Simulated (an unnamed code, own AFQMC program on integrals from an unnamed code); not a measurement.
# SiH4+ (doublet): AFQMC on the coupled-cluster ladder, cc-pVDZ

How near does AFQMC come to the top of the ladder for SiH4+ (doublet)?

The runs use the unnamed code, Gaussian basis, and an in-house AFQMC program on its integrals; all values are calculated; cc-pVDZ, frozen cores.

The runs, in order: PBE (unrestricted); r2SCAN (unrestricted); PBE0 (unrestricted); B3LYP (unrestricted); wB97M-V (unrestricted); B2PLYP (unrestricted); CCSD(T) on UHF; CCSDT(Q) on UHF; Phaseless AFQMC, CISD trial on UHF; Free-projection AFQMC, CISD trial on UHF; Phaseless AFQMC, CID trial on UHF.

2 further runs of the same task are left out: 2 that didn't finish.

## 1. What is computed

The geometry is a PBE0/def2-TZVP stationary point (not a proven minimum).

5 atoms, charge 1, spin multiplicity 2.

Atoms are counted from 1 here; the program's logs count them from 0.

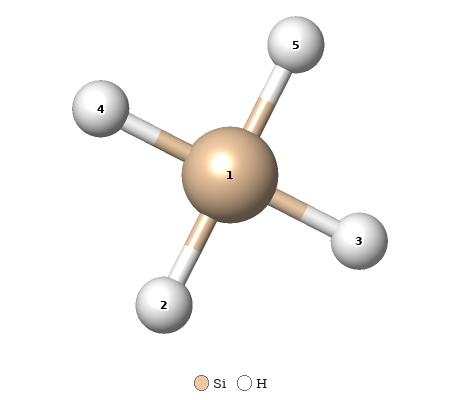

The structure; silicon light orange, hydrogen white; atoms are numbered from 1 in the order of the file.

## 2. PBE (unrestricted)

in.yaml

```yaml
crystal:
  periodic: [false, false, false]
  atoms:
    - {symbol: Si, position_ang: [0.000000, 0.000000, 0.000000]}
    - {symbol: H, position_ang: [-0.011166, 1.090859, 1.083779]}
    - {symbol: H, position_ang: [-0.016843, -1.083830, 1.090736]}
    - {symbol: H, position_ang: [0.016843, 1.083830, -1.090736]}
    - {symbol: H, position_ang: [0.011166, -1.090859, -1.083779]}
basis:
  gaussian: {orbitals: cc-pVDZ}
total_charge: 1
magnetization: {spin_polarized: true, initial_magnetization: 1}
hamiltonian: {xc: {name: PBE}}
output: {orbitals: {seedname: orbitals}}
```

Command:

```sh
dft run in.yaml --threads 1 --pin off --events-out ev --progress --plain --max-ram 1843MiB
```

Output:

```text
Functional definition: PBE
  name "PBE"
  cite "Perdew, Burke & Ernzerhof, Phys. Rev. Lett. 77, 3865 (1996) doi:10.1103/PhysRevLett.77.3865"
  parent pbe
  parameter kappa = 0.804
  parameter beta = 0.06672455060314922
  exchange = pbe_x(kappa = kappa, mu = beta*pi^2/3)
  correlation = pbe_c(beta = beta)
470 factors; their error is unknown
mean field evaluation 1: about -7924.7589 eV, gradient 8.0e0 eV
mean field evaluation 2: about -7925.2896 eV, gradient 3.5e0 eV
mean field evaluation 4: about -7925.3943 eV, gradient 9.0e-2 eV
mean field evaluation 8: about -7925.3882 eV, gradient 8.7e-5 eV
mean field -7925.38820147 eV, -291.2526443830 hartree, gradient 8.7e-5 eV, S^2 0.756173; 0 other end points of the search recorded, 0 dependent functions left out
reference -7925.38822863 eV, -291.2526453809 hartree; 9, 8 occupied and 29, 30 virtual orbitals, 470 factors
Total energy: -7925.38822863 eV, -291.2526453809 hartree
```

Wall time 0.99 s (1 thread of Arm Neoverse V2, shared host).

From the report: ⟨S²⟩ of the determinant 0.756 (pure doublet: 0.75).

## 3. r2SCAN (unrestricted)

in.yaml: that of step 2 with these lines changed.

```diff
@@ -12,3 +12,2 @@
 magnetization: {spin_polarized: true, initial_magnetization: 1}
-hamiltonian: {xc: {name: PBE}}
-output: {orbitals: {seedname: orbitals}}
+hamiltonian: {xc: {name: r2SCAN}}
```

Same command.

Output:

```text
Functional definition: r2SCAN
  name "r2SCAN"
  cite "Furness, Kaplan, Ning, Perdew & Sun, J. Phys. Chem. Lett. 11, 8208 (2020) doi:10.1021/acs.jpclett.0c02405"
  cite "Furness, Kaplan, Ning, Perdew & Sun, J. Phys. Chem. Lett. 11, 9248 (2020) doi:10.1021/acs.jpclett.0c03077"
  parent r2scan
  parameter k0 = 0.174
  parameter k1 = 0.065
  parameter a1 = 4.9479
  exchange = r2scan_x(k0 = k0, k1 = k1, a1 = a1)
  correlation = r2scan_c
470 factors; their error is unknown
mean field evaluation 1: about -7928.4877 eV, gradient 6.3e0 eV
mean field evaluation 2: about -7928.8408 eV, gradient 2.5e0 eV
mean field evaluation 4: about -7928.8925 eV, gradient 1.6e-1 eV
mean field evaluation 8: about -7928.8852 eV, gradient 1.4e-3 eV
mean field -7928.88523537 eV, -291.3811580083 hartree, gradient 1.6e-5 eV, S^2 0.764435; 0 other end points of the search recorded, 0 dependent functions left out
reference -7928.88524495 eV, -291.3811583604 hartree; 9, 8 occupied and 29, 30 virtual orbitals, 470 factors
Total energy: -7928.88524495 eV, -291.3811583604 hartree
```

Run time: 1.3 s. Hardware: 1 thread of Arm Neoverse V2, shared host.

From the report: ⟨S²⟩ of the determinant 0.764 (pure doublet: 0.75).

## 4. PBE0 (unrestricted)

in.yaml: that of step 3 with these lines changed.

```diff
@@ -12,2 +12,3 @@
 magnetization: {spin_polarized: true, initial_magnetization: 1}
-hamiltonian: {xc: {name: r2SCAN}}
+hamiltonian: {xc: {name: PBE0}}
+output: {orbitals: {seedname: orbitals}}
```

The command is unchanged.

Output:

```text
Functional definition: PBE0
  name "PBE0"
  cite "Adamo & Barone, J. Chem. Phys. 110, 6158 (1999) doi:10.1063/1.478522"
  cite "Perdew, Burke & Ernzerhof, Phys. Rev. Lett. 77, 3865 (1996) doi:10.1103/PhysRevLett.77.3865"
  parent pbe
  parameter a = 0.25
  parameter kappa = 0.804
  parameter beta = 0.06672455060314922
  exchange = (1 - a)*pbe_x(kappa = kappa, mu = beta*pi^2/3) + a*exact_x
  correlation = pbe_c(beta = beta)
353 factors; integrals over basis functions are off by at most 1.2e-3 eV
mean field evaluation 1: about -7925.8479 eV, gradient 5.3e0 eV
mean field evaluation 2: about -7926.0893 eV, gradient 1.6e0 eV
mean field evaluation 4: about -7926.1112 eV, gradient 5.2e-1 eV
mean field evaluation 8: about -7926.1788 eV, gradient 1.4e-2 eV
mean field -7926.17883417 eV, -291.2816995989 hartree, gradient 6.2e-5 eV, S^2 0.762101; 0 other end points of the search recorded, 0 dependent functions left out
reference -7926.17885457 eV, -291.2817003486 hartree; 9, 8 occupied and 29, 30 virtual orbitals, 353 factors
Total energy: -7926.17885457 eV, -291.2817003486 hartree
```

It took 0.72 s on 1 thread of Arm Neoverse V2, shared host.

From the report: ⟨S²⟩ of the determinant 0.762 (pure doublet: 0.75).

## 5. B3LYP (unrestricted)

in.yaml: that of step 4 with these lines changed.

```diff
@@ -12,3 +12,2 @@
 magnetization: {spin_polarized: true, initial_magnetization: 1}
-hamiltonian: {xc: {name: PBE0}}
-output: {orbitals: {seedname: orbitals}}
+hamiltonian: {xc: {name: B3LYP}}
```

Launched as before.

Output, cut to the lines that bear on the results:

```text
Functional definition: B3LYP
  name "B3LYP"
  cite "Stephens, Devlin, Chabalowski & Frisch, J. Phys. Chem. 98, 11623 (1994) doi:10.1021/j100096a001"
  cite "Becke, Phys. Rev. A 38, 3098 (1988) doi:10.1103/PhysRevA.38.3098"
  cite "Lee, Yang & Parr, Phys. Rev. B 37, 785 (1988) doi:10.1103/PhysRevB.37.785"
  cite "Vosko, Wilk & Nusair, Can. J. Phys. 58, 1200 (1980) doi:10.1139/p80-159"
[...]
353 factors; integrals over basis functions are off by at most 1.2e-3 eV
[...]
mean field -7930.37960438 eV, -291.4360750567 hartree, gradient 5.2e-5 eV, S^2 0.760879; 0 other end points of the search recorded, 0 dependent functions left out
reference -7930.37978668 eV, -291.4360817559 hartree; 9, 8 occupied and 29, 30 virtual orbitals, 353 factors
Total energy: -7930.37978668 eV, -291.4360817559 hartree
```

Wall time 0.75 s (1 thread of Arm Neoverse V2, shared host).

From the report: ⟨S²⟩ of the determinant 0.761 (pure doublet: 0.75).

## 6. wB97M-V (unrestricted)

in.yaml: that of step 5 with these lines changed.

```diff
@@ -12,2 +12,3 @@
 magnetization: {spin_polarized: true, initial_magnetization: 1}
-hamiltonian: {xc: {name: B3LYP}}
+hamiltonian: {xc: {name: wB97M-V}}
+output: {orbitals: {seedname: orbitals}}
```

Launched as before.

Output, cut to the lines that bear on the results:

```text
Functional definition: wB97M-V
  name "wB97M-V"
  cite "Mardirossian & Head-Gordon, J. Chem. Phys. 144, 214110 (2016) doi:10.1063/1.4952647"
  cite "Becke, J. Chem. Phys. 107, 8554 (1997) doi:10.1063/1.475007"
  cite "Vydrov & Van Voorhis, J. Chem. Phys. 133, 244103 (2010) doi:10.1063/1.3521275"
  # Of w^i u^j: cxij and so on, Table III.
[...]
  gx(w, u) = 1 - cx + cx01*u + cx10*w
  gss(w, u) = css00 + css04*u^4 + css10*w + css20*w^2 + css43*w^4*u^3
  gos(w, u) = cos00 + cos10*w + (cos20 + cos21*u)*w^2 + (cos60 + cos61*u)*w^6
[...]
      + integral(e_c_pw_mod_opposite_spin*gos(b97_w_opposite, b97_u_opposite)) + vv10(b, c)
353 factors; integrals over basis functions are off by at most 1.2e-3 eV
143 factors; integrals over basis functions are off by at most 9.8e-6 eV
[...]
mean field -7928.40310707 eV, -291.3634401203 hartree, gradient 1.2e-5 eV, S^2 0.759036; 0 other end points of the search recorded, 0 dependent functions left out
reference -7928.40314125 eV, -291.3634413764 hartree; 9, 8 occupied and 29, 30 virtual orbitals, 353 factors
Total energy: -7928.40314125 eV, -291.3634413764 hartree
```

Run time: 2.7 s. Hardware: 1 thread of Arm Neoverse V2, shared host.

From the report: ⟨S²⟩ of the determinant 0.759 (pure doublet: 0.75).

## 7. B2PLYP (unrestricted)

in.yaml: that of step 6 with these lines changed.

```diff
@@ -12,3 +12,3 @@
 magnetization: {spin_polarized: true, initial_magnetization: 1}
-hamiltonian: {xc: {name: wB97M-V}}
-output: {orbitals: {seedname: orbitals}}
+hamiltonian: {xc: {name: B2PLYP}}
+correlation: {electrons: outside_noble_gas}
```

The command is unchanged.

Output, cut to the lines that bear on the results:

```text
Functional definition: B2PLYP
  name "B2PLYP"
  cite "Grimme, J. Chem. Phys. 124, 034108 (2006) doi:10.1063/1.2148954"
  cite "Becke, Phys. Rev. A 38, 3098 (1988) doi:10.1103/PhysRevA.38.3098"
  cite "Lee, Yang & Parr, Phys. Rev. B 37, 785 (1988) doi:10.1103/PhysRevB.37.785"
[...]
353 factors; integrals over basis functions are off by at most 1.2e-3 eV
[...]
mean field -7924.98819311 eV, -291.2379443470 hartree, gradient 1.6e-6 eV, S^2 0.773521; 0 other end points of the search recorded, 0 dependent functions left out
5 core orbitals not correlated: weight in the atoms' cores, before any rotation towards them, 1.000 or more for the frozen orbitals, at most 0.000 for the correlated occupied ones
reference -7924.98830966 eV, -291.2379486300 hartree; 4, 3 occupied and 29, 30 virtual orbitals, 353 factors
second order -3.38017302 eV of doubles, -0.00000000 eV of singles
Total energy: -7925.90095637 eV, -291.2714877781 hartree
```

It took 1.1 s on 1 thread of Arm Neoverse V2, shared host.

From the report: ⟨S²⟩ of the determinant 0.774 (pure doublet: 0.75).

## 8. CCSD(T) on UHF

in.yaml: that of step 7 with these lines changed.

```diff
@@ -12,3 +12,2 @@
 magnetization: {spin_polarized: true, initial_magnetization: 1}
-hamiltonian: {xc: {name: B2PLYP}}
-correlation: {electrons: outside_noble_gas}
+correlation: {method: ccsd_t, electrons: outside_noble_gas, hamiltonian_folder: ham}
```

The command is unchanged.

Output, cut to the lines that bear on the results:

```text
Functional definition: HF
  name "HF"
  cite "Fock, Z. Phys. 61, 126 (1930) doi:10.1007/BF01340294"
  parent pbe
[...]
353 factors; integrals over basis functions are off by at most 1.2e-3 eV
[...]
mean field -7912.90603866 eV, -290.7939333603 hartree, gradient 1.9e-6 eV, S^2 0.800426; 1 other end points of the search recorded, 0 dependent functions left out
determinant -7912.90603866 eV, -290.7939333603 hartree, with singles and doubles -7916.43415643 eV, -290.9235892969 hartree
determinant -7909.57468385 eV, -290.6715083291 hartree, with singles and doubles -7914.30567886 eV, -290.8453691891 hartree
5 core orbitals not correlated: weight in the atoms' cores, before any rotation towards them, 1.000 or more for the frozen orbitals, at most 0.000 for the correlated occupied ones
reference -7912.90603866 eV, -290.7939333603 hartree; 4, 3 occupied and 29, 30 virtual orbitals, 353 factors
second order -2.65242275 eV of doubles, -0.00000000 eV of singles
cycle   1  -3.49568683 eV  change   -1.6e-1 eV  update   1.8e-2
[...]
cycle   8  -3.50603120 eV  change   -4.5e-7 eV  update   1.7e-6
perturbative correction -0.07274150 eV, -0.0026732008 hartree
Total energy: -7916.48481136 eV, -290.9254508312 hartree
```

It took 0.57 s on 1 thread of Arm Neoverse V2, shared host.

From the report: ⟨S²⟩ of the determinant 0.800 (pure doublet: 0.75); correlation -3.5788 eV; T1 0.018; largest double amplitude 0.06.

This run also writes the integrals to the folder ham.

(Part 1 of 2 ends here.)
